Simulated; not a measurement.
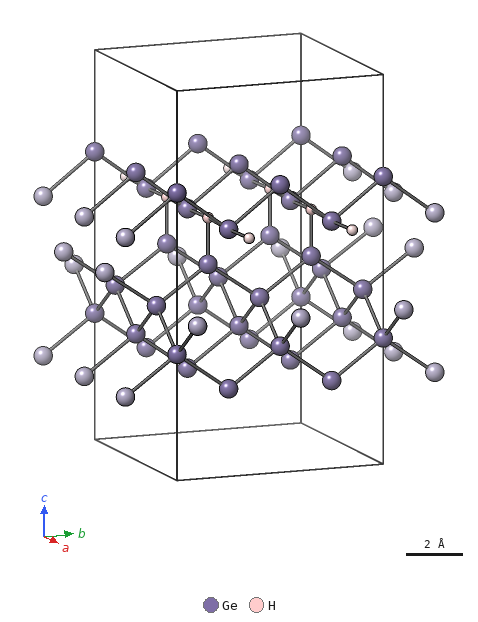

Figure 1. The input geometry (ball-and-stick view of the 2 × 2 repeat of the cell, with the vacuum cut short, seen slightly off an axis; neighbours outside the cell are drawn fainter). An atom can appear more than once, as a periodic image.

# Single-point calculation, with input and output: Ge6H

Ge6H (slab, 7 atoms in the cell), computed with DFT, PBEsol, plane waves, PAW, no spin polarisation.

The structure derives from an entry of the Crystallography Open Database. Figures and captions count atoms from 1; the log counts them from 0 in places.

## What the program printed
```
scf.n_extra_bands = 32 over 43 filled bands (N_el = 85.0): the run solves 75 bands
Engine: dft, x86_64-unknown-linux-gnu
Pseudopotentials: kind: paw
Pseudopotential: Ge, paw, valence charge 14, recommended cutoff 420 eV (normal), Ge.paw
Pseudopotential: H, paw, valence charge 1, recommended cutoff 420 eV (normal), H.paw
Functional definition: PBEsol
  exchange = pbesol_x
  correlation = pbesol_c
Crystal: 7 atoms, lattice volume = 420.311 Å³
Basis set: ecut = 420 eV, 8199 PW (Γ), exchange–correlation on 54×54×360 points (8 copies of the dense FFT grid, shifted against one another)
Bands: 75, of which v1, the nominal top of the filled ones, is band 43 counted from 1 (42 counted from 0)
Symmetry: 4 space group operations
Space group: Pmm2 (ITA 25), of the structure as read, at distance tolerance 7.5e-5 Å
k-points: 16 of 49
Non-local potential: Ge, projectors of the file, l = 0: 2, l = 1: 2, l = 2: 3, l = 3: 1
Non-local potential: H, projectors of the file, l = 0: 2, l = 1: 1
PAW form: soft (Blöchl's): semilocal exchange-correlation on the pseudo side does not see the compensation charge
PAW frozen core: Ge, regenerated for the run's functional, and the local potential with it (the file was generated under x = pbe(κ = 0.804, μ = 0.2195149727645171), c = pbe(β = 0.06672455060314922))
PAW one-centre angular grid: Ge, 590 points (default); XC on 64 Gauss nodes
PAW one-centre angular grid: H, 110 points (default); XC on 64 Gauss nodes
Initial density: superposition of atomic densities (neutral atoms: chi_scale 0, normalization atom), corrected by the library's trained network
Initial wavefunctions: pseudopotential atomic-orbital guess
Functional: x = pbesol(κ = 0.804, μ = 0.12345679012345678), c = pbesol(β = 0.046)
SCF iter   1: F=—  HF=-25532.413738 eV  |F-HF|=—  |Δ(HF+E_count)|=         —  Δρ=2.92e-3  dr2=9.93e-2  ethr=1.77e-3  p=0.004 e·Å  D=1.78e-3 V/Å  ΔV_dip=-0.05 eV  dr2_dipole=1.88e-2  V_vac-E_F(+/−)=4.94/4.99 eV  ⟨swp⟩=5.9  Hψ=5166  notcnv=0  defer=178
efield: sawtooth ramp at fractional position 0.9470 (placed from the atoms, in the widest stretch of the axis that holds none; the zero of the levels goes with the place), width 0.0400; the density the first Hamiltonian is built on has a dipole p = 0.004 e·Å; the dipole correction subtracts the counter field D = 1.78e-3 V/Å, which shifts the + side's vacuum level by -0.05 eV against the − side's; the planar-averaged density in the ramp window peaks in size at 1.5e-5 e/Å³
preconditioner: auto → LDOS  [metal: Δε(μ)=0.055 eV  Ē_g=25.649 eV  σ=0.100 eV  W_gap=0.30  n_scr=60 (ndim 8)  ℏωp=16.7 eV  f_vac=0.603  D(μ)=2.89/eV (n_scr^D=8)  β→1.0]
SCF iter   2: F=—  HF=-25532.398071 eV  |F-HF|=—  |Δ(HF+E_count)|=   1.57e-2  Δρ=8.25e-4  dr2=4.66e-3  ethr=1.17e-4  p=0.004 e·Å  D=1.77e-3 V/Å  ΔV_dip=-0.05 eV  dr2_dipole=8.76e-5  V_vac-E_F(+/−)=5.06/5.10 eV  ⟨swp⟩=2.2  Hψ=1697  notcnv=0  defer=402
SCF iter   3: F=—  HF=-25532.398369 eV  |F-HF|=—  |Δ(HF+E_count)|=   2.99e-4  Δρ=5.05e-4  dr2=1.25e-3  ethr=5.48e-6  p=0.003 e·Å  D=1.35e-3 V/Å  ΔV_dip=-0.04 eV  dr2_dipole=4.47e-5  V_vac-E_F(+/−)=5.06/5.10 eV  ⟨swp⟩=2.0  Hψ=1455  notcnv=0  defer=402
SCF iter   4: F=—  HF=-25532.397601 eV  |F-HF|=—  |Δ(HF+E_count)|=   7.68e-4  Δρ=1.21e-4  dr2=1.90e-4  ethr=1.47e-6  p=0.003 e·Å  D=1.18e-3 V/Å  ΔV_dip=-0.03 eV  dr2_dipole=2.67e-5  V_vac-E_F(+/−)=5.07/5.10 eV  ⟨swp⟩=2.0  Hψ=1454  notcnv=0  defer=402
SCF iter   5: F=—  HF=-25532.397582 eV  |F-HF|=—  |Δ(HF+E_count)|=   1.97e-5  Δρ=3.76e-5  dr2=1.96e-5  ethr=2.24e-7  p=0.002 e·Å  D=1.07e-3 V/Å  ΔV_dip=-0.03 eV  dr2_dipole=2.87e-6  V_vac-E_F(+/−)=5.07/5.10 eV  ⟨swp⟩=2.0  Hψ=964  notcnv=0  defer=402
SCF iter   6: F=—  HF=-25532.397643 eV  |F-HF|=—  |Δ(HF+E_count)|=   6.14e-5  Δρ=1.20e-5  dr2=1.64e-6  ethr=2.31e-8  p=0.002 e·Å  D=1.01e-3 V/Å  ΔV_dip=-0.03 eV  dr2_dipole=2.56e-7  V_vac-E_F(+/−)=5.08/5.10 eV  ⟨swp⟩=2.0  Hψ=1376  notcnv=0  defer=402
SCF iter   7: F=—  HF=-25532.397644 eV  |F-HF|=—  |Δ(HF+E_count)|=   3.66e-7  Δρ=3.11e-6  dr2=1.21e-7  ethr=1.92e-9  p=0.002 e·Å  D=9.85e-4 V/Å  ΔV_dip=-0.03 eV  dr2_dipole=2.32e-8  V_vac-E_F(+/−)=5.08/5.10 eV  ⟨swp⟩=2.0  Hψ=1070  notcnv=0  defer=402
SCF iter   8: F=-25532.397644 eV  HF=-25532.397644 eV  |F-HF|=2.32e-9  |Δ(HF+E_count)|=   7.62e-8  Δρ=1.28e-6  dr2=1.08e-8  ethr=1.18e-10  p=0.002 e·Å  D=9.81e-4 V/Å  ΔV_dip=-0.03 eV  dr2_dipole=1.54e-9  V_vac-E_F(+/−)=5.08/5.10 eV  ⟨swp⟩=16.1  Hψ=7240  notcnv=0
SCF 1 converged in 8 iterations: F = -25532.397644 eV  dr2 = 1.08e-8
  greatest PAW one-centre occupation: 0.998 electrons in one spin orbital (limit 2), on the Ge atom at site 4 (counted from 0), in its partial waves of l = 2
```

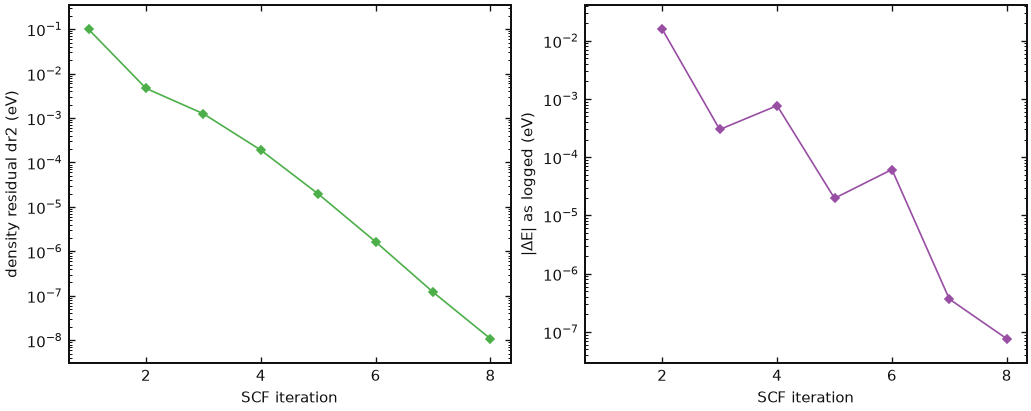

Figure 2. Convergence of the self-consistent field: density residual dr2 and size of the energy change against the SCF iteration. The residual falls at every step.

```
SCF converged after 8 iterations
Free energy (F): -25532.397644 eV
Harris-Foulkes:  -25532.397644 eV  (|F-HF|=2.32e-9)
Internal energy: -25532.381803 eV  (E = F + TS)
E sigma→0 (E₀):  -25532.389724 eV
Entropy (-TS):   -0.015840 eV (-2.263 meV/atom)
Fermi energy:    -0.781650 eV
Dipole field:    D = 0.001017 V/Å  (p = 0.002362 e·Å, saw-weighted, corrected)
Work function:   Φ+ = 5.0778 eV   Φ− = 5.1044 eV
Levels:          The Fermi level and band energies are counted from a zero that moves with the ramp; work functions are not
--- Per-component energies (eV) ---
  E_band       = -1642.891647
  E_kinetic    = 675.670950
  E_local      = -92729.764918  (includes V_loc(G=0)·N_el)
  E_nonlocal   = 2512.480380
  E_hartree    = 45076.724178
  E_xc         = -454.781418
  E_vxc        = -394.270413  (∫ρ·V_xc dr)
  E_paw        = -11864.305902  (= ΣΔE_a)
  E_vpaw       = -1860.462860  (= ΣTr[D̂ρ^β])
  E_aug_tail   = 0.001052  (compensation charges beyond the density's cutoff)
  E_efield     = 0.000001  (sawtooth field / dipole correction)
  E_vefield    = 0.003323  (∫n·V_field dr)
  E_ewald      = 31246.086257
  E_core_change = 5.507617  (= ΣΔE_core)
  E_smearing   = -0.015840  (= −TS)
  E_closure    = -0.000000  (closes the sum)
  Σ components = -25532.397644   (vs F -25532.397644, Δ=0.00e0)
--- Forces (eV/Å), atoms counted from 1 ---
  atom   1  Ge     0.00000000     0.00000000    -0.17542984
  atom   2  Ge     0.00000000     0.00000000     0.00583603
  atom   3  Ge     0.00000000     0.00000000     0.17064603
  atom   4  Ge     0.00000000     0.00000000     0.00100111
  atom   5  Ge     0.00000000     0.00000000    -0.00244285
  atom   6  Ge     0.00000000     0.00000000     0.00254409
  atom   7  H      0.00000000     0.00000000    -0.00213996
  max |Σ_I F_I| component: 1.46e-5 eV/Å
--- Band table (eV; the first three rows and the last of 16) ---
  k-point 0: bands = ["-25.4499", "-25.4447", "-25.4294", "-25.3790", "-25.3518", "-25.2220", "-25.1820", "-25.1430", "-25.1367", "-25.1041", "-25.0609", "-25.0116", "-25.0031", "-24.9740", "-24.9712", "-24.9578", "-24.9476", "-24.9039", "-24.8907", "-24.8897", "-24.8882", "-24.8844", "-24.8746", "-24.8211", "-24.7910", "-24.7858", "-24.7699", "-24.7458", "-24.7324", "-24.6829", "-12.9516", "-11.8169", "-10.0420", "-8.0969", "-5.7724", "-3.0510", "-3.0410", "-2.9391", "-2.2400", "-1.8776", "-1.8137", "-0.9725", "-0.2026", "0.4838", "0.7457", "1.0915", "1.3428", "1.4378", "1.9354", "3.0784", "3.9514", "4.1792", "4.3113", "4.3375", "4.7377", "5.0367", "5.3363", "5.6082", "6.3224", "6.4878", "7.0608", "7.2596", "7.6577", "7.8287", "7.9641", "9.0145", "9.5389", "9.8607", "10.0516", "10.5764", "10.6006", "10.6682", "10.7038", "10.9635", "11.0066"]
  k-point 1: bands = ["-25.4566", "-25.4371", "-25.4306", "-25.3797", "-25.3516", "-25.2198", "-25.1816", "-25.1450", "-25.1389", "-25.1016", "-25.0592", "-25.0141", "-25.0053", "-24.9787", "-24.9723", "-24.9501", "-24.9457", "-24.9044", "-24.8904", "-24.8862", "-24.8833", "-24.8776", "-24.8737", "-24.8181", "-24.7977", "-24.7826", "-24.7709", "-24.7649", "-24.7319", "-24.6767", "-12.8073", "-11.6870", "-9.8600", "-8.1870", "-6.1026", "-3.9579", "-3.5167", "-2.8080", "-2.5029", "-2.4116", "-1.7349", "-1.0452", "-0.4500", "0.8993", "1.1686", "1.8654", "1.9402", "1.9643", "2.3261", "3.1320", "3.7017", "4.0748", "4.2940", "4.5385", "5.0042", "5.0213", "5.7098", "5.7587", "6.1428", "6.4985", "6.6096", "6.8590", "8.1473", "8.2347", "8.3717", "8.4130", "8.6297", "9.5293", "9.5560", "9.7681", "10.1012", "10.2466", "10.7263", "11.0839", "11.2233"]
  k-point 2: bands = ["-25.4560", "-25.4332", "-25.4309", "-25.3896", "-25.3513", "-25.2144", "-25.1760", "-25.1444", "-25.1437", "-25.1023", "-25.0557", "-25.0171", "-25.0093", "-24.9852", "-24.9695", "-24.9405", "-24.9392", "-24.9046", "-24.8914", "-24.8906", "-24.8721", "-24.8720", "-24.8587", "-24.8123", "-24.8111", "-24.8028", "-24.7737", "-24.7577", "-24.7387", "-24.6750", "-12.4057", "-11.3600", "-9.3259", "-8.5192", "-7.0450", "-5.4408", "-4.2939", "-2.7815", "-2.4729", "-2.4453", "-1.5805", "-1.3147", "-0.7850", "0.8545", "1.3109", "1.6871", "1.9893", "2.6658", "3.4596", "3.8114", "4.2695", "4.6508", "4.8513", "5.3005", "5.3070", "5.4580", "5.5312", "5.7240", "6.4226", "6.4908", "6.8287", "7.1574", "7.5244", "7.6456", "7.8194", "8.6569", "8.9188", "8.9779", "9.0062", "9.3893", "9.4713", "9.6074", "9.7352", "10.3229", "10.5032"]
  k-point 15: bands = ["-25.4454", "-25.4260", "-25.4214", "-25.4063", "-25.3519", "-25.1957", "-25.1626", "-25.1485", "-25.1472", "-25.1211", "-25.0453", "-25.0220", "-25.0156", "-24.9816", "-24.9698", "-24.9349", "-24.9185", "-24.9076", "-24.8983", "-24.8938", "-24.8718", "-24.8645", "-24.8633", "-24.8367", "-24.8156", "-24.7892", "-24.7802", "-24.7566", "-24.7234", "-24.6785", "-10.6041", "-9.6682", "-9.0809", "-8.7929", "-7.8941", "-7.8403", "-6.2014", "-4.0563", "-3.6780", "-3.3336", "-1.7234", "-1.5048", "-1.3315", "-1.0180", "0.3413", "1.1982", "1.9956", "2.2416", "3.9113", "3.9794", "4.8400", "4.9709", "5.9375", "6.1908", "6.8823", "7.1697", "7.5342", "7.5844", "7.6609", "7.9693", "8.4286", "8.5988", "8.7296", "8.8905", "8.9504", "9.0840", "9.1549", "9.3789", "9.4311", "9.7697", "9.9536", "10.1355", "10.1856", "10.3229", "10.4695"]
```

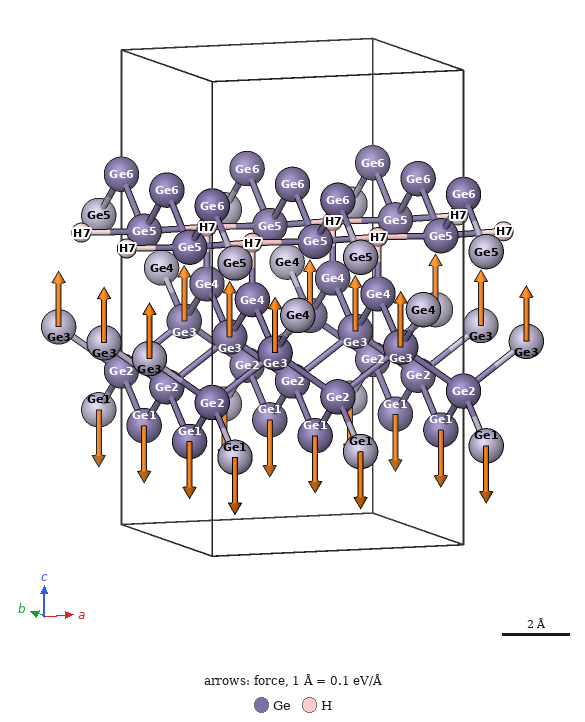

Figure 3. Forces on the atoms as orange arrows (ball-and-stick view of the 2 × 2 repeat of the cell, with the vacuum cut short, seen slightly off an axis; neighbours outside the cell are drawn fainter; atoms are numbered from 1 in the order of the input); the smallest are left out. The largest act on Ge1 (0.18 eV/Å); Ge3 (0.17 eV/Å). The geometry is not a stationary point of this energy.

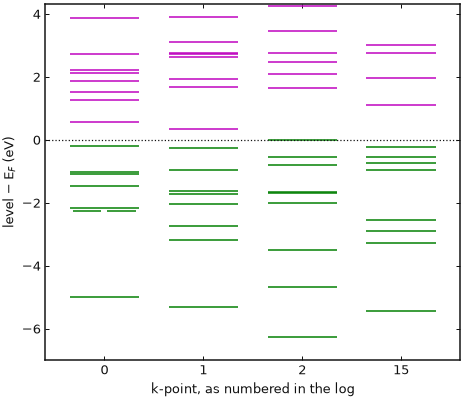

Figure 4. Kohn–Sham levels near the Fermi level (dotted) at the few k-points that the log prints; levels within 0.02 eV of each other stand side by side. The system is metallic on the full mesh.

This output came from the following input.

## Input
```yaml
crystal:
  lattice:
    - [4.0133694117, 0.0, 0.0]
    - [0.0, 4.0133694117, 0.0]
    - [0.0, 0.0, 26.0947018161]
  atoms:
    - { symbol: Ge, position: [0.0, 0.5, 0.3257366212] }
    - { symbol: Ge, position: [0.0, 0.0, 0.3801131905] }
    - { symbol: Ge, position: [0.5, 0.0, 0.4344897599] }
    - { symbol: Ge, position: [0.5, 0.5, 0.4871155673] }
    - { symbol: Ge, position: [0.0, 0.5, 0.551246956] }
    - { symbol: Ge, position: [0.0, 0.0, 0.6082892004] }
    - { symbol: H, position: [0.5, 0.5, 0.5530871777] }
basis:
  ecutwfc: 420
kpoints:
  mp_grid: { grid: [7, 7, 1] }
hamiltonian:
  xc: pbesol
scf:
  occupations: { method: gaussian, width: 0.1 }
  algorithm: density_mixing
  n_extra_bands: 32
output:
  forces: true
  eigenvalues: true
efield:
  axis: 3
  dipole_correction: true
  ramp_width: 0.04
```

Launch command:
```bash
dft run input.yaml --threads 2 --pin off --max-ram 5120MiB --backend cpu --events-out ev --progress --plain --runs-dir out
```

## Summary

```csv
quantity,value
outcome,converged
electrons treated,85
free energy,−25532.3976 eV
Fermi energy,−0.782 eV
gap on the k-point mesh,none (metallic)
largest force (length of the vector),0.175 eV/Å
hardware,"2 threads of Intel Xeon @ 2.90GHz (Ice Lake), 32 GiB of memory available, shared host"
wall time,16 s (CPU time 32 s)
peak memory,0.91 GiB
```

## Remarks

Settings chosen away from the usual ones: scf.algorithm set to density_mixing; scf.n_extra_bands set to 32.
